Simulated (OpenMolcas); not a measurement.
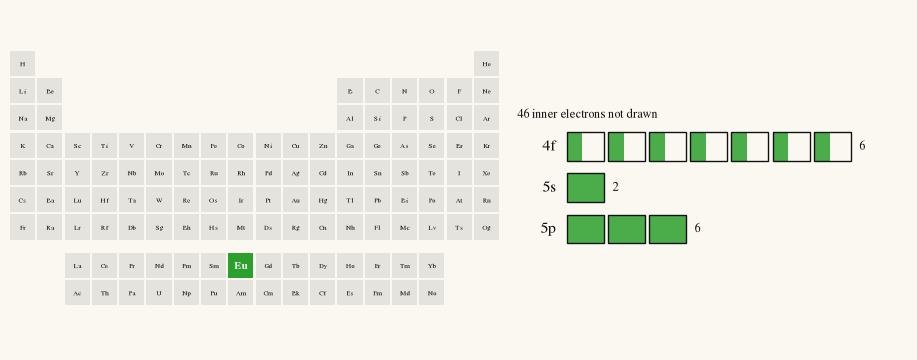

Left, the place of europium in the periodic table; right, the outer shells of the leading configuration of the lowest level: a box for each of the 2l + 1 orbitals, shaded by the share of the shell that is filled, with the electron count at the right.

Multiconfigurational calculation: Eu³⁺ (part 1 of 2)

System: Eu³⁺, among 2 point charges of −1 e at 2.36 Å, linear (D∞h), whose field is part of the energies.
Method: state-averaged CASSCF, active space 6 electrons in the shell 4f, basis ANO-RCC-VDZP, DKH2 scalar Hamiltonian, spin-orbit coupling by RASSI with atomic mean-field integrals (OpenMolcas).

## The input
```
&GATEWAY
Coord
1

Eu 0.0 0.0 0.0
Basis=ANO-RCC-VDZP
Group=XYZ
NoMove
AngMom=0.0 0.0 0.0
AMFI
XField
1 Angstrom 0
0.000000 0.000000 2.360000 -1.000000
&SEWARD
&RASSCF
FileOrb=start.orb
Symmetry=1
Spin=7
nActEl=6 0 0
Inactive=15 12
Ras2=0 7
CIRoot=7 7 1
SDav=7
CIMx=300
Iter=120 100
PrWF=0.3
OrbListing=Nothing
MaxOrb=0
>>> COPY $Project.JobIph JOB001
&RASSCF
FileOrb=start.orb
Symmetry=1
Spin=5
nActEl=6 0 0
Inactive=15 12
Ras2=0 7
CIRoot=140 140 1
SDav=140
CIMx=300
Iter=120 100
PrWF=0.3
OrbListing=Nothing
MaxOrb=0
CIOnly
>>> COPY $Project.JobIph JOB002
&RASSCF
FileOrb=start.orb
Symmetry=1
Spin=3
nActEl=6 0 0
Inactive=15 12
Ras2=0 7
CIRoot=162 162 1
SDav=588
CIMx=300
Iter=120 100
PrWF=0.3
OrbListing=Nothing
MaxOrb=0
CIOnly
>>> COPY $Project.JobIph JOB003
&RASSI
NrOfJobIphs=2 7 77
1 2 3 4 5 6 7
1 2 3 4 5 6 7 8 9 10 11 12 13 14 15 16 17 18 19 20 21 22 23 24 25 26 27
28 29 30 31 32 33 34 35 36 37 38 39 40 41 42 43 44 45 46 47 48 49 50 51
52 53 54 55 56 57 58 59 60 61 62 63 64 65 66 67 68 69 70 71 72 73 74 75
76 77
IphNames
JOB001
JOB002
EJob
SpinOrbit
DIPRint=1.0
SOCoupling=1000.0
Subsets=2
Property=9
'ANGMOM' 1 'ANGMOM' 2 'ANGMOM' 3 'MLTPL  1' 1 'MLTPL  1' 2 'MLTPL  1' 3
'AMFI' 1 'AMFI' 2 'AMFI' 3
SOProperty=3
'ANGMOM' 1 'ANGMOM' 2 'ANGMOM' 3
```

The file start.orb holds starting orbitals from an earlier step. A driver script formed the levels outside the program, from RASSI's spin-orbit matrix and the active-space energies, averaged over the components of each term or state.

Run as:
```bash
OMP_NUM_THREADS=1 MOLCAS_MEM=2252 MOLCAS_PROJECT=a pymolcas a.inp > a.log  # once for each step of the input, in one work folder
```

## Log (extracts)
```
--- SEWARD ---
Basis set label: EU.ANO-RCC...7S6P4D2F1G.

      Electronic valence basis set:
      ------------------
      Associated Effective Charge  63.000000 au
      Associated Actual Charge     63.000000 au
      Nuclear Model: Point charge

      Shell  nPrim  nBasis  Cartesian Spherical Contaminant
         s      25       7        X
         p      22       6        X
         d      15       4                 X
         f      11       2                 X
         g       4       1                 X
                  Relativistic Douglas-Kroll-Hess integrals:
                    - DKH order of Hamiltonian: 2
                    - DKH order of Properties : 0
                  Atomic mean-field integrals
--- RASSCF ---
Wave function specifications:
      -----------------------------

      Number of closed shell electrons          54
      Number of electrons in active shells       6
      Max number of holes in RAS1 space          0
      Max nr of electrons in RAS3 space          0
      Number of inactive orbitals               27
      Number of active orbitals                  7
      Number of secondary orbitals              34
      Spin quantum number                      3.0
      State symmetry                             1
Orbital specifications:
      -----------------------

      Symmetry species                           1   2
                                                ag  au
      Frozen orbitals                            0   0
      Inactive orbitals                         15  12
      Active orbitals                            0   7
      RAS1 orbitals                              0   0
      RAS2 orbitals                              0   7
      RAS3 orbitals                              0   0
      Secondary orbitals                        21  13
      Deleted orbitals                           0   0
      Number of basis functions                 36  32
      Number of CSFs                             7
      Number of root(s) required                 7
      Iter CI   SX   CI       RASSCF       Energy    max ROT     max BLB   max BLB  Level Ln srch  Step   QN
          iter iter root      energy       change     param      element    value   shift minimum  type update
 Nr of preliminary CI iterations:   1
      Total energies have been shifted. Add               -10000.00 au
        1   1    7    0  -834.71235800    0.00E+00  -9.52E-02   12  25 2 -3.16E-01*  0.00   0.00    SX    NO
        2   1    9    0  -834.82265164   -1.10E-01*  7.36E-02   13  26 1 -1.48E-01*  0.24   0.00    SX    NO
        3   1    8    0  -834.85155833   -2.89E-02*  5.24E-02    8  24 2  1.04E-01*  0.00   0.00    SX    NO
        4   1    9    0  -834.85950448   -7.95E-03*  4.21E-02   10  23 2  7.68E-02*  0.17   0.00    SX    NO
        5   1    8    0  -834.86613812   -6.63E-03*  1.64E-02    8  24 2  5.99E-02*  0.00   0.57    LS   YES
        6   1    7    0  -834.87489854   -8.76E-03* -1.58E-03    7  23 2  6.90E-03*  0.06   1.10    QN   YES
        7   1    6    0  -834.87497117   -7.26E-05* -6.56E-04   16  22 2  2.65E-04*  0.07   1.02    QN   YES
        8   1    6    0  -834.87497130   -1.31E-07* -2.88E-04   15  21 2 -2.22E-04*  0.07   0.56    LS   YES
        9   1    5    0  -834.87497151   -2.10E-07*  3.98E-05   14  27 1  5.69E-05   0.07   1.00    QN   YES
       10   1    5    0  -834.87497152   -7.56E-09  -3.10E-05   16  22 2 -1.89E-05   0.07   0.87    QN   YES
      Convergence after 10 iterations
       11   1    5    0  -834.87497152   -7.11E-10  -3.10E-05   16  22 2  6.87E-06   0.07   0.87    QN   YES
      Natural orbitals and occupation numbers for root  1
      sym 2:   1.000000   1.000000   1.000000   0.000000   1.000000   1.000000   1.000000
      Natural orbitals and occupation numbers for root  2
      sym 2:   1.000000   1.000000   1.000000   1.000000   0.000000   1.000000   1.000000
      Natural orbitals and occupation numbers for root  3
      sym 2:   1.000000   1.000000   0.000000   1.000000   1.000000   1.000000   1.000000
::    RASSCF root number  1 Total energy: -10834.87874951
::    RASSCF root number  2 Total energy: -10834.87742369
::    RASSCF root number  3 Total energy: -10834.87742369
::    RASSCF root number  4 Total energy: -10834.87458570
::    RASSCF root number  5 Total energy: -10834.87458570
::    RASSCF root number  6 Total energy: -10834.87101616
::    RASSCF root number  7 Total energy: -10834.87101616
--- RASSCF ---
Wave function specifications:
      -----------------------------

      Number of closed shell electrons          54
      Number of electrons in active shells       6
      Max number of holes in RAS1 space          0
      Max nr of electrons in RAS3 space          0
      Number of inactive orbitals               27
      Number of active orbitals                  7
      Number of secondary orbitals              34
      Spin quantum number                      2.0
      State symmetry                             1
Orbital specifications:
      -----------------------

      Symmetry species                           1   2
                                                ag  au
      Frozen orbitals                            0   0
      Inactive orbitals                         15  12
      Active orbitals                            0   7
      RAS1 orbitals                              0   0
      RAS2 orbitals                              0   7
      RAS3 orbitals                              0   0
      Secondary orbitals                        21  13
      Deleted orbitals                           0   0
      Number of basis functions                 36  32
      Number of CSFs                           140
      Number of root(s) required               140
      Iter CI   SX   CI       RASSCF       Energy    max ROT     max BLB   max BLB  Level Ln srch  Step   QN
          iter iter root      energy       change     param      element    value   shift minimum  type update
 Nr of preliminary CI iterations:   1
        1   1    0    0-10834.65167855    0.00E+00   0.00E+00   15  28 2 -1.63E-02*  0.00   0.00    SX    NO
      Natural orbitals and occupation numbers for root  1
      sym 2:   0.957710   0.826328   0.836487   0.758951   0.836487   0.826328   0.957710
      Natural orbitals and occupation numbers for root  2
      sym 2:   0.924875   0.894847   0.824270   0.786567   0.751930   0.909017   0.908493
      Natural orbitals and occupation numbers for root  3
      sym 2:   0.924875   0.908493   0.751930   0.909017   0.824270   0.786567   0.894847
::    RASSCF root number  1 Total energy: -10834.76515445
::    RASSCF root number  2 Total energy: -10834.76491995
::    RASSCF root number  3 Total energy: -10834.76491995
::    RASSCF root number  4 Total energy: -10834.76363755
::    RASSCF root number  5 Total energy: -10834.76363755
::    RASSCF root number  6 Total energy: -10834.74916689
::    RASSCF root number  7 Total energy: -10834.74916689
::    RASSCF root number  8 Total energy: -10834.74909222
::    RASSCF root number  9 Total energy: -10834.74909222
::    RASSCF root number 10 Total energy: -10834.74899771
::    RASSCF root number 11 Total energy: -10834.74899771
::    RASSCF root number 12 Total energy: -10834.74884308
::    RASSCF root number 13 Total energy: -10834.74884308
::    RASSCF root number 14 Total energy: -10834.74855600
::    RASSCF root number 15 Total energy: -10834.74855600
::    RASSCF root number 16 Total energy: -10834.74850776
::    RASSCF root number 17 Total energy: -10834.74850776
::    RASSCF root number 18 Total energy: -10834.74818064
::    RASSCF root number 19 Total energy: -10834.74818064
::    RASSCF root number 20 Total energy: -10834.74794580
::    RASSCF root number 21 Total energy: -10834.74794580
::    RASSCF root number 22 Total energy: -10834.74786093
::    RASSCF root number 23 Total energy: -10834.74417684
::    RASSCF root number 24 Total energy: -10834.74398293
::    RASSCF root number 25 Total energy: -10834.74398293
::    RASSCF root number 26 Total energy: -10834.74329682
::    RASSCF root number 27 Total energy: -10834.74329682
::    RASSCF root number 28 Total energy: -10834.74212963
::    RASSCF root number 29 Total energy: -10834.74212963
::    RASSCF root number 30 Total energy: -10834.74097988
--- RASSCF ---
Wave function specifications:
      -----------------------------

      Number of closed shell electrons          54
      Number of electrons in active shells       6
      Max number of holes in RAS1 space          0
      Max nr of electrons in RAS3 space          0
      Number of inactive orbitals               27
      Number of active orbitals                  7
      Number of secondary orbitals              34
      Spin quantum number                      1.0
      State symmetry                             1
Orbital specifications:
      -----------------------

      Symmetry species                           1   2
                                                ag  au
      Frozen orbitals                            0   0
      Inactive orbitals                         15  12
      Active orbitals                            0   7
      RAS1 orbitals                              0   0
      RAS2 orbitals                              0   7
      RAS3 orbitals                              0   0
      Secondary orbitals                        21  13
      Deleted orbitals                           0   0
      Number of basis functions                 36  32
      Number of CSFs                           588
      Number of root(s) required               162
      Iter CI   SX   CI       RASSCF       Energy    max ROT     max BLB   max BLB  Level Ln srch  Step   QN
          iter iter root      energy       change     param      element    value   shift minimum  type update
 Nr of preliminary CI iterations:   1
        1   1    0    0-10834.64432903    0.00E+00   0.00E+00   13  26 2 -1.81E-02*  0.00   0.00    SX    NO
      Natural orbitals and occupation numbers for root  1
      sym 2:   0.876759   0.858080   0.843554   0.829647   0.857018   0.858201   0.876741
      Natural orbitals and occupation numbers for root  2
      sym 2:   0.876741   0.858080   0.857018   0.843554   0.829647   0.858201   0.876759
      Natural orbitals and occupation numbers for root  3
      sym 2:   0.886336   0.858705   0.856347   0.797225   0.856347   0.858705   0.886336
::    RASSCF root number  1 Total energy: -10834.67115865
::    RASSCF root number  2 Total energy: -10834.67115865
::    RASSCF root number  3 Total energy: -10834.67113285
::    RASSCF root number  4 Total energy: -10834.66841019
::    RASSCF root number  5 Total energy: -10834.66841019
::    RASSCF root number  6 Total energy: -10834.66786018
::    RASSCF root number  7 Total energy: -10834.66786018
::    RASSCF root number  8 Total energy: -10834.66716832
::    RASSCF root number  9 Total energy: -10834.66716832
::    RASSCF root number 10 Total energy: -10834.66645328
::    RASSCF root number 11 Total energy: -10834.66645328
::    RASSCF root number 12 Total energy: -10834.66580030
::    RASSCF root number 13 Total energy: -10834.66580030
::    RASSCF root number 14 Total energy: -10834.66526072
::    RASSCF root number 15 Total energy: -10834.66526072
::    RASSCF root number 16 Total energy: -10834.66485024
::    RASSCF root number 17 Total energy: -10834.66485024
::    RASSCF root number 18 Total energy: -10834.66455981
::    RASSCF root number 19 Total energy: -10834.66455981
::    RASSCF root number 20 Total energy: -10834.66436873
::    RASSCF root number 21 Total energy: -10834.66436873
::    RASSCF root number 22 Total energy: -10834.66425359
::    RASSCF root number 23 Total energy: -10834.66425359
::    RASSCF root number 24 Total energy: -10834.66419383
::    RASSCF root number 25 Total energy: -10834.66419383
::    RASSCF root number 26 Total energy: -10834.66417555
::    RASSCF root number 27 Total energy: -10834.66161432
::    RASSCF root number 28 Total energy: -10834.66161432
::    RASSCF root number 29 Total energy: -10834.66161173
::    RASSCF root number 30 Total energy: -10834.66161173
```

(Continued in part 2.) Outcome of the run: converged.

The OpenMolcas run behind this needed 64 s of wall time on one thread (processor not recorded).
